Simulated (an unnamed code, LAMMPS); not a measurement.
## Amorphous Si (76 atoms): a reference run and its variants

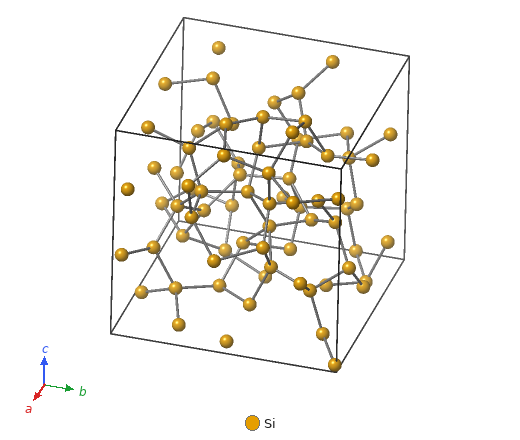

The cell (silicon orange). Bonds to atoms that aren't drawn are left out. Some periodic images of atoms are drawn too.

Density of this cell: 2.32 g/cm³. The cell holds 76 atoms: 76 Si. Its edges and angles: a = 11.521 Å, b = 11.521 Å, c = 11.521 Å, α = 90.0°, β = 90.0°, γ = 90.0°. 76 atoms (76 Si) placed at random at 2.32 g/cm³, melted at 3500 K for 10 ps at fixed volume with the Tersoff potential (Tersoff, Phys. Rev. B 39, 5566 (1989)). Quenched from 3100 K to 500 K at 10 K/ps and fixed volume, annealed at 900 K for 50 ps, held 5 ps.

Geometry: as built.

Reference run: Kohn-Sham DFT, PBE, PAW (set soft_2), plane waves (unnamed code), cutoff 420 eV, Γ point, gaussian smearing of 0.025 eV.

```
r.m.s. force component                           : 0.6032 eV/Å
pressure                                         : -0.2113 GPa
spacing of highest filled and lowest empty level : 0.0968 eV
SCF cycles                                       : 9
time                                             : 6.2 s on 4 threads of Intel Xeon 6975P-C (Granite Rapids), shared host
```

Q: Estimate how much each variant changes the results, and its time and memory.
- functional r2SCAN (500 eV)
- cutoff 350 eV
- support functions low
- functional revPBE
- k-mesh 2×2×2
- cutoff 500 eV
- accuracy high

Each row is set against the plane-wave reference (Kohn-Sham DFT, PBE, PAW (set soft_2), plane waves; r.m.s. force component 0.603 eV/Å). Energies are set beside the reference only for runs with its functional, potentials and electron count. The program adds a Pulay correction for the finite basis to its stress, so pressure follows the cutoff otherwise than in a code without one. Times are for 4 threads of Intel Xeon 6975P-C (Granite Rapids), shared host. The reference's time includes ELF and grids, which some other runs skip.

| run | Δ force, r.m.s. (meV/Å) | share of r.m.s. force (%) | Δ energy (meV/atom) | Δ pressure (GPa) | Δ gap (eV) | cycles | time | host memory (GiB) |
| --- | --- | --- | --- | --- | --- | --- | --- | --- |
| reference | - | - | - | - | - | 9 | 6.2 s | 1.4 |
| functional r2SCAN (500 eV) | 75.1 | 12.5 | - | -1.12 | 0.0049 | 11 | 22 s | 3.9 |
| cutoff 350 eV | 1.32 | 0.220 | 3.70 | 0.0301 | 0 | 9 | 4.6 s | 1.1 |
| support functions low | 0.266 | 0.0441 | -0.269 | 0.0068 | -1.0e-4 | 10 | 29 s | 1.7 |
| functional revPBE | 11.8 | 1.96 | - | 1.02 | 0.0025 | 9 | 5.8 s | 1.4 |
| k-mesh 2×2×2 | 138 | 22.9 | -4.05 | -0.112 | - | 9 | 51 s | 6.4 |
| cutoff 500 eV | 0.074 | 0.0123 | -0.160 | -4.0e-4 | 0 | 9 | 7.7 s | 1.8 |
| accuracy high | 0.011 | 0.0018 | 0 | 0 | 0 | 11 | 6.9 s | 1.6 |

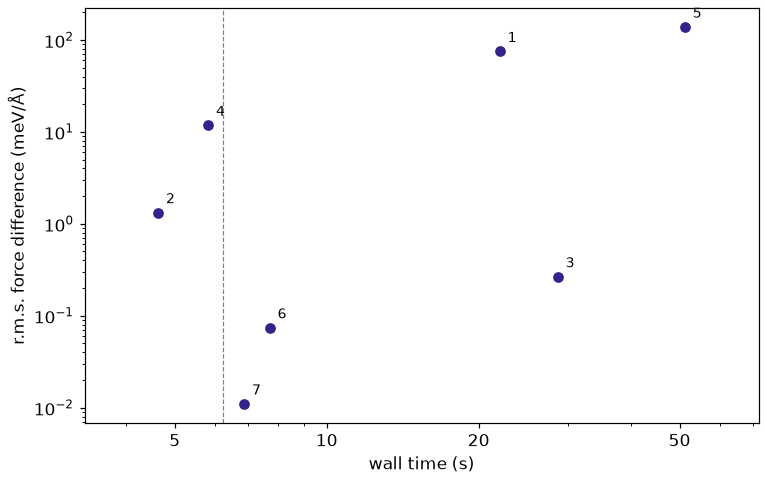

Force difference from the reference against wall time; the dashed line marks the reference's time. Points: 1 functional r2SCAN (500 eV); 2 cutoff 350 eV; 3 support functions low; 4 functional revPBE; 5 k-mesh 2×2×2; 6 cutoff 500 eV; 7 accuracy high.

Among the changes of functional, dispersion, potentials or spin set against this reference, functional r2SCAN (500 eV) moves the forces most, by 75 meV/Å r.m.s. (12 %). Among numerical settings the force difference runs from 0.011 meV/Å (accuracy high) to 138 meV/Å (k-mesh 2×2×2). The tighter setting k-mesh 2×2×2 moves forces by 23 %, so the reference isn't converged in that respect. At 76 atoms the run with support functions low takes roughly 4.6 times the time of plane waves (whose run also made extra analyses, so the like-for-like ratio is larger), in 10 SCF cycles against 9. Differences between support functions and plane waves include what basis error the plane-wave run still has. 

[Logs are printed without paths, hosts, clocks, repeated set-up lines and the standing remarks that a program may print on its own settings, such as how far it seeks lower states.]

[Hosts, paths, dates, database ids (printed as entryN), source tags and the programs' standing remarks are cut or masked in the printed files.]
